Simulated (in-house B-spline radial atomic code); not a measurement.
**P¹⁰⁺: excited configurations**

Wanted: excitation energies of P¹⁰⁺ as differences of total energies (ΔSCF).

Program: in-house B-spline radial atomic code version 1. Level of theory: Dirac-Hartree-Fock, average of configuration, Fermi nucleus, basis-set limit. These are calculated values, not measurements, unless marked.

## (1) The system

| Quantity | Value |
| --- | --- |
| element | phosphorus (Z = 15) |
| charge | +10 |
| electrons | 5 |
| configuration | [He] 2s2 2p1 |
| Hamiltonian | Dirac-Coulomb |
| nucleus | Fermi, rms radius 3.189 fm |

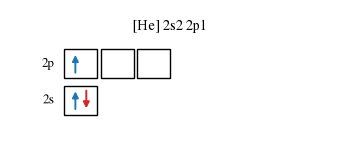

Occupation of the outer shells (arrows by Hund's rule).

The boxes draw the filling by Hund's rule, which heavy ions in jj coupling don't follow; these runs average over all states of the configuration.

Input settings:

```ini
Z = 15
electrons = 5.0
configuration = [He] 2s2 2p1
hamiltonian = dirac
method = hf
spin_polarised = False
nucleus = fermi
rms_radius = 3.1889
mass_number = 31
atomic_mass = 30.97376199768
speed_of_light = 137.035999084
```

From the earlier run of the reference: total energy -276.895765 hartree. Levels, eight at most:

```
orbital  occupation  energy (eV)  <r> (bohr)
  1s1/2           2     -2592.42      0.1026
  2s1/2           2      -504.61      0.4544
  2p1/2    0.333333      -480.79      0.3949
  2p3/2    0.666667      -479.48      0.3963
```

## (2) Configuration [He] 2s2 6p1

The settings differ from step 1 so:

```diff
@@ -2,3 +2,3 @@
 electrons = 5.0
-configuration = [He] 2s2 2p1
+configuration = [He] 2s2 6p1
 hamiltonian = dirac
```

From the run's result record (rounded, not every field):

```text
{
  "status": "converged",
  "scf [iteration, energy, orbital gradient]": [
    [1, -259.557214105, 0.982],
    [2, -261.021996693, 0.0269],
    [3, -261.023106242, 0.0143],
    [4, -261.0234164, 0.00763],
    [5, -261.023536385, 0.000514],
    [6, -261.023536813, 1.03e-05],
    [7, -261.023536813, 7.98e-08]
  ],
  "energy [hartree]": {"total": -261.023536813, "kinetic": 262.601472061, "nuclear": -546.845245175, "coulomb": 34.9722301, "exact_exchange": -11.7519937992},
  "breit [hartree]": {"gaunt": 0.05041014, "retardation": -0.0008595996, "frequency_dependence": 4.11393e-06},
  "qed [hartree]": {"self_energy": 0.05016598, "uehling": -0.003206892, "wichmann_kroll": 6.733602e-06},
  "recoil [hartree]": 0.004615316,
  "total_with_corrections [hartree]": -260.922401027,
  "orbitals [hartree, bohr; first row names the columns]": [
    ["name", "occ", "eps", "<r>"],
    ["1s1/2", 2.0, -97.882108, 0.10234],
    ["2s1/2", 2.0, -20.149502, 0.44454],
    ["6p1/2", 0.33333, -1.7410584, 4.65],
    ["6p3/2", 0.66667, -1.7395941, 4.654]
  ],
  "sum_r [bohr^k]": {"-1": 36.45637, "1": 5.746434, "2": 24.76142},
  "energy_minus_base [hartree]": 15.8722279,
  "energy_minus_base_with_corrections [hartree]": 15.8688185
}
```

Run time: 0.48 s. Hardware: 1 thread, shared host.

energy_minus_base is the energy less that of the reference run.

## (3) Run with [He] 2s2 5g1

The settings differ from step 2 so:

```diff
@@ -2,3 +2,3 @@
 electrons = 5.0
-configuration = [He] 2s2 6p1
+configuration = [He] 2s2 5g1
 hamiltonian = dirac
```

Result record:

```text
{
  "status": "converged",
  "scf [iteration, energy, orbital gradient]": [
    [1, -260.233704777, 0.983],
    [2, -261.702290921, 0.0273],
    [3, -261.703409094, 0.0145],
    [4, -261.703721433, 0.00772],
    [5, -261.703842193, 0.000515],
    [6, -261.703842623, 1.05e-05],
    [7, -261.703842623, 8.2e-08]
  ],
  "energy [hartree]": {"total": -261.703842623, "kinetic": 263.279915601, "nuclear": -548.765775386, "coulomb": 35.5284542043, "exact_exchange": -11.7464370428},
  "breit [hartree]": {"gaunt": 0.05025557, "retardation": -0.0008233484, "frequency_dependence": 4.500188e-06},
  "qed [hartree]": {"self_energy": 0.050173, "uehling": -0.003207408, "wichmann_kroll": 6.734678e-06},
  "recoil [hartree]": 0.004635067,
  "total_with_corrections [hartree]": -261.602798512,
  "orbitals [hartree, bohr; first row names the columns]": [
    ["name", "occ", "eps", "<r>"],
    ["1s1/2", 2.0, -97.7514, 0.10233],
    ["2s1/2", 2.0, -19.999325, 0.44433],
    ["5g7/2", 0.44444, -2.420463, 2.499],
    ["5g9/2", 0.55556, -2.4203068, 2.4993]
  ],
  "sum_r [bohr^k]": {"-1": 36.5844, "1": 3.592479, "2": 7.303469},
  "energy_minus_base [hartree]": 15.1919221,
  "energy_minus_base_with_corrections [hartree]": 15.188421
}
```

It took 0.45 s on 1 thread, shared host.

## (4) Run with [He] 2s1 2p1 6s1

The settings differ from step 3 so:

```diff
@@ -2,3 +2,3 @@
 electrons = 5.0
-configuration = [He] 2s2 5g1
+configuration = [He] 2s1 2p1 6s1
 hamiltonian = dirac
```

Result record:

```text
{
  "status": "converged",
  "scf [iteration, energy, orbital gradient]": [
    [1, -258.44747755, 1.2],
    [2, -260.15665213, 0.0948],
    [3, -260.157856188, 0.0454],
    [4, -260.158161147, 0.0218],
    [5, -260.158268903, 0.00129],
    [6, -260.158270599, 0.000229],
    [7, -260.158270688, 8.5e-05],
    [8, -260.15827069, 2.06e-05],
    [9, -260.15827069, 4.71e-06],
    [10, -260.15827069, 7.84e-07],
    [11, -260.15827069, 1.58e-07]
  ],
  "energy [hartree]": {"total": -260.15827069, "kinetic": 261.645864793, "nuclear": -545.692101578, "coulomb": 33.7241649809, "exact_exchange": -9.83619888608},
  "breit [hartree]": {"gaunt": 0.05132487, "retardation": -0.001594005, "frequency_dependence": -1.128874e-05},
  "qed [hartree]": {"self_energy": 0.04780679, "uehling": -0.003061308, "wichmann_kroll": 6.428384e-06},
  "recoil [hartree]": 0.004378723,
  "total_with_corrections [hartree]": -260.059420487,
  "orbitals [hartree, bohr; first row names the columns]": [
    ["name", "occ", "eps", "<r>"],
    ["1s1/2", 2.0, -97.50262, 0.10256],
    ["2s1/2", 1.0, -20.20993, 0.44886],
    ["2p1/2", 0.33333, -19.277472, 0.38496],
    ["2p3/2", 0.66667, -19.226331, 0.38629],
    ["6s1/2", 1.0, -1.811757, 4.6217]
  ],
  "sum_r [bohr^k]": {"-1": 36.37949, "1": 5.661553, "2": 24.33836},
  "energy_minus_base [hartree]": 16.7374941,
  "energy_minus_base_with_corrections [hartree]": 16.731799
}
```

Run time: 0.78 s. Hardware: 1 thread, shared host.

## (5) Configuration [He] 2s2 4s1

The settings differ from step 4 so:

```diff
@@ -2,3 +2,3 @@
 electrons = 5.0
-configuration = [He] 2s1 2p1 6s1
+configuration = [He] 2s2 4s1
 hamiltonian = dirac
```

Result record:

```text
{
  "status": "converged",
  "scf [iteration, energy, orbital gradient]": [
    [1, -261.991813802, 0.992],
    [2, -263.441713461, 0.00865],
    [3, -263.441903462, 0.0044],
    [4, -263.441952747, 0.00228],
    [5, -263.441970034, 8.27e-05],
    [6, -263.441970042, 7.52e-07],
    [7, -263.441970042, 1.44e-08]
  ],
  "energy [hartree]": {"total": -263.441970042, "kinetic": 265.034315537, "nuclear": -553.061727678, "coulomb": 36.3788601638, "exact_exchange": -11.7934180653},
  "breit [hartree]": {"gaunt": 0.05064749, "retardation": -0.0008806496, "frequency_dependence": 4.772004e-06},
  "qed [hartree]": {"self_energy": 0.05039394, "uehling": -0.003220515, "wichmann_kroll": 6.762166e-06},
  "recoil [hartree]": 0.004665851,
  "total_with_corrections [hartree]": -263.340352397,
  "orbitals [hartree, bohr; first row names the columns]": [
    ["name", "occ", "eps", "<r>"],
    ["1s1/2", 2.0, -97.518224, 0.10234],
    ["2s1/2", 2.0, -19.830771, 0.44467],
    ["4s1/2", 1.0, -4.1585369, 1.9897]
  ],
  "sum_r [bohr^k]": {"-1": 36.8708, "1": 3.083682, "2": 4.937865},
  "energy_minus_base [hartree]": 13.4537947,
  "energy_minus_base_with_corrections [hartree]": 13.4508671
}
```

Run time: 0.2 s. Hardware: 1 thread, shared host.

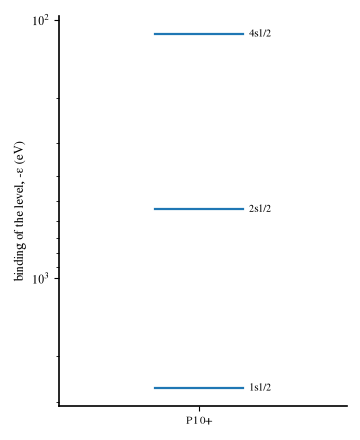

Orbital energies of this run on a logarithmic scale.

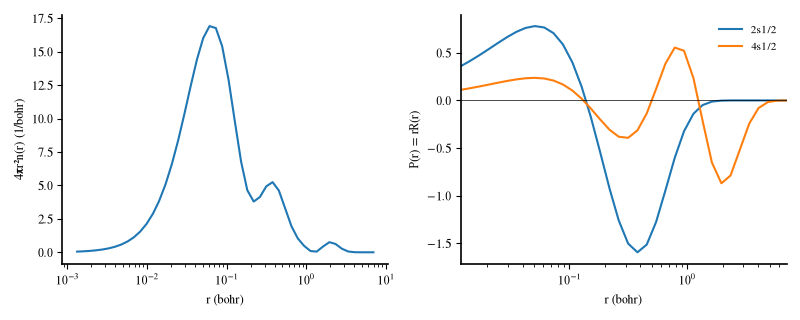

Radial density (left) and the radial functions of 2s1/2, 4s1/2 (right).

On the record's full grid the radial density has clear maxima near r = 0.061, 0.38, 1.9 bohr.

## (6) [He] 2s2 4d1

The settings differ from step 5 so:

```diff
@@ -2,3 +2,3 @@
 electrons = 5.0
-configuration = [He] 2s2 4s1
+configuration = [He] 2s2 4d1
 hamiltonian = dirac
```

Result record:

```text
{
  "status": "converged",
  "scf [iteration, energy, orbital gradient]": [
    [1, -261.679225948, 0.983],
    [2, -263.136666869, 0.0261],
    [3, -263.137767575, 0.0139],
    [4, -263.138075936, 0.00742],
    [5, -263.138195546, 0.00051],
    [6, -263.138195989, 1.02e-05],
    [7, -263.138195989, 8.09e-08]
  ],
  "energy [hartree]": {"total": -263.138195989, "kinetic": 264.715757472, "nuclear": -552.613706803, "coulomb": 36.5242670304, "exact_exchange": -11.7645136882},
  "breit [hartree]": {"gaunt": 0.05028644, "retardation": -0.0008335411, "frequency_dependence": 4.604868e-06},
  "qed [hartree]": {"self_energy": 0.05015612, "uehling": -0.003206342, "wichmann_kroll": 6.732443e-06},
  "recoil [hartree]": 0.004660471,
  "total_with_corrections [hartree]": -263.0371215,
  "orbitals [hartree, bohr; first row names the columns]": [
    ["name", "occ", "eps", "<r>"],
    ["1s1/2", 2.0, -97.49102, 0.10233],
    ["2s1/2", 2.0, -19.770771, 0.44506],
    ["4d3/2", 0.4, -3.8556235, 1.8653],
    ["4d5/2", 0.6, -3.8543507, 1.8661]
  ],
  "sum_r [bohr^k]": {"-1": 36.84093, "1": 2.960579, "2": 4.475445},
  "energy_minus_base [hartree]": 13.7575688,
  "energy_minus_base_with_corrections [hartree]": 13.754098
}
```

Run time: 0.45 s. Hardware: 1 thread, shared host.

## (7) Run with [He] 2s2 5d1

The settings differ from step 6 so:

```diff
@@ -2,3 +2,3 @@
 electrons = 5.0
-configuration = [He] 2s2 4d1
+configuration = [He] 2s2 5d1
 hamiltonian = dirac
```

Result record:

```text
{
  "status": "converged",
  "scf [iteration, energy, orbital gradient]": [
    [1, -260.276572521, 0.983],
    [2, -261.739715454, 0.0268],
    [3, -261.740819638, 0.0143],
    [4, -261.74112832, 0.00759],
    [5, -261.741247761, 0.000509],
    [6, -261.74124819, 1.03e-05],
    [7, -261.74124819, 8.11e-08]
  ],
  "energy [hartree]": {"total": -261.74124819, "kinetic": 263.318142432, "nuclear": -548.834306129, "coulomb": 35.5296865312, "exact_exchange": -11.754771025},
  "breit [hartree]": {"gaunt": 0.05027114, "retardation": -0.0008284913, "frequency_dependence": 4.558102e-06},
  "qed [hartree]": {"self_energy": 0.0501649, "uehling": -0.003206894, "wichmann_kroll": 6.7336e-06},
  "recoil [hartree]": 0.00463573,
  "total_with_corrections [hartree]": -261.640200514,
  "orbitals [hartree, bohr; first row names the columns]": [
    ["name", "occ", "eps", "<r>"],
    ["1s1/2", 2.0, -97.74502, 0.10233],
    ["2s1/2", 2.0, -20.009241, 0.44467],
    ["5d3/2", 0.4, -2.4582013, 3.0825],
    ["5d5/2", 0.6, -2.4575502, 3.0834]
  ],
  "sum_r [bohr^k]": {"-1": 36.58897, "1": 4.177005, "2": 11.27777},
  "energy_minus_base [hartree]": 15.1545166,
  "energy_minus_base_with_corrections [hartree]": 15.151019
}
```

Run time: 0.46 s. Hardware: 1 thread, shared host.

## (8) Run with [He] 2s2 3s1

The settings differ from step 7 so:

```diff
@@ -2,3 +2,3 @@
 electrons = 5.0
-configuration = [He] 2s2 5d1
+configuration = [He] 2s2 3s1
 hamiltonian = dirac
```

Result record:

```text
{
  "status": "converged",
  "scf [iteration, energy, orbital gradient]": [
    [1, -265.531343432, 1.0],
    [2, -266.955427759, 0.0135],
    [3, -266.9557876, 0.00654],
    [4, -266.955873848, 0.00317],
    [5, -266.955901155, 9.72e-05],
    [6, -266.955901171, 9.78e-07],
    [7, -266.955901171, 1.48e-08]
  ],
  "energy [hartree]": {"total": -266.955901171, "kinetic": 268.570770739, "nuclear": -561.936545835, "coulomb": 38.2927548379, "exact_exchange": -11.8828809119},
  "breit [hartree]": {"gaunt": 0.05124004, "retardation": -0.0009636834, "frequency_dependence": 5.131069e-06},
  "qed [hartree]": {"self_energy": 0.05072401, "uehling": -0.003240079, "wichmann_kroll": 6.803196e-06},
  "recoil [hartree]": 0.004728087,
  "total_with_corrections [hartree]": -266.853400866,
  "orbitals [hartree, bohr; first row names the columns]": [
    ["name", "occ", "eps", "<r>"],
    ["1s1/2", 2.0, -97.007335, 0.10235],
    ["2s1/2", 2.0, -19.42925, 0.44552],
    ["3s1/2", 1.0, -7.6728567, 1.0836]
  ],
  "sum_r [bohr^k]": {"-1": 37.46246, "1": 2.179373, "2": 1.822324},
  "energy_minus_base [hartree]": 9.93986357,
  "energy_minus_base_with_corrections [hartree]": 9.93781867
}
```

It took 0.18 s on 1 thread, shared host.

## (9) Run with [He] 2s2 5p1

The settings differ from step 8 so:

```diff
@@ -2,3 +2,3 @@
 electrons = 5.0
-configuration = [He] 2s2 3s1
+configuration = [He] 2s2 5p1
 hamiltonian = dirac
```

Result record:

```text
{
  "status": "converged",
  "scf [iteration, energy, orbital gradient]": [
    [1, -260.343781887, 0.982],
    [2, -261.806116543, 0.0266],
    [3, -261.807223657, 0.0141],
    [4, -261.807533419, 0.00754],
    [5, -261.80765336, 0.000514],
    [6, -261.807653792, 1.01e-05],
    [7, -261.807653792, 7.81e-08]
  ],
  "energy [hartree]": {"total": -261.807653792, "kinetic": 263.387130165, "nuclear": -548.934384438, "coulomb": 35.4959328851, "exact_exchange": -11.7563324043},
  "breit [hartree]": {"gaunt": 0.0505263, "retardation": -0.0008866782, "frequency_dependence": 3.822729e-06},
  "qed [hartree]": {"self_energy": 0.05016052, "uehling": -0.003206492, "wichmann_kroll": 6.732768e-06},
  "recoil [hartree]": 0.004623191,
  "total_with_corrections [hartree]": -261.706426398,
  "orbitals [hartree, bohr; first row names the columns]": [
    ["name", "occ", "eps", "<r>"],
    ["1s1/2", 2.0, -97.744774, 0.10234],
    ["2s1/2", 2.0, -20.02714, 0.44471],
    ["5p1/2", 0.33333, -2.5259313, 3.1782],
    ["5p3/2", 0.66667, -2.5233718, 3.1815]
  ],
  "sum_r [bohr^k]": {"-1": 36.59564, "1": 4.2745, "2": 11.87588},
  "energy_minus_base [hartree]": 15.088111,
  "energy_minus_base_with_corrections [hartree]": 15.0847931
}
```

Wall time 0.46 s (1 thread, shared host).

## (10) All configurations in order

| net move | configuration | energy above the reference (eV) | with Breit, QED, recoil (eV) | largest <r> (bohr) |
| --- | --- | --- | --- | --- |
| 2p → 3s | [He] 2s2 3s1 | 270.48 | 270.42 | 1.08 |
| 2p → 4s | [He] 2s2 4s1 | 366.10 | 366.02 | 1.99 |
| 2p → 4d | [He] 2s2 4d1 | 374.36 | 374.27 | 1.87 |
| 2p → 5p | [He] 2s2 5p1 | 410.57 | 410.48 | 3.18 |
| 2p → 5d | [He] 2s2 5d1 | 412.38 | 412.28 | 3.08 |
| 2p → 5g | [He] 2s2 5g1 | 413.39 | 413.30 | 2.50 |
| 2p → 6p | [He] 2s2 6p1 | 431.91 | 431.81 | 4.65 |
| 2s → 6s | [He] 2s1 2p1 6s1 | 455.45 | 455.30 | 4.62 |

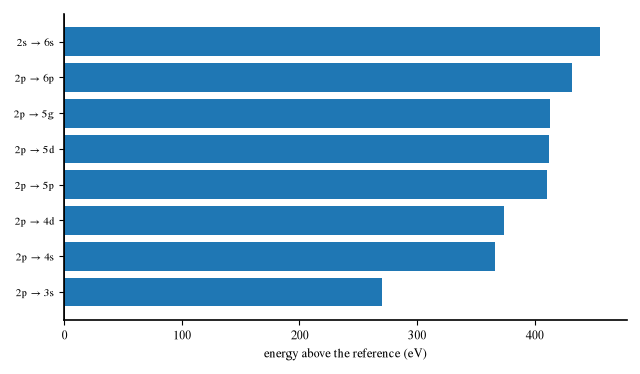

The configurations in order of energy, labelled by the net move of electrons.

Quantum defects of the promoted electron, δ = n − ζ/√(−2ε) with ζ = 11 and ε its orbital energy in hartree:

| promotion | δ |
| --- | --- |
| 2p → 3s | 0.192 |
| 2p → 4s | 0.186 |
| 2p → 4d | 0.038 |
| 2p → 5p | 0.104 |
| 2p → 5d | 0.039 |
| 2p → 5g | 0.000 |
| 2p → 6p | 0.104 |
| 2s → 6s | 0.221 |

**Reading.** The energies run from 270.48 eV (2p → 3s) to 455.45 eV (2s → 6s). Of those tabulated, the defect is largest for 6s (0.22) and least for 5g (0.00): low angular momentum penetrates the core, high angular momentum stays outside it. Two partly filled shells share a symmetry and can mix in the average, which may lower the energy, for: 2s → 6s. These are averages over configurations, without correlation, not spectroscopic levels.
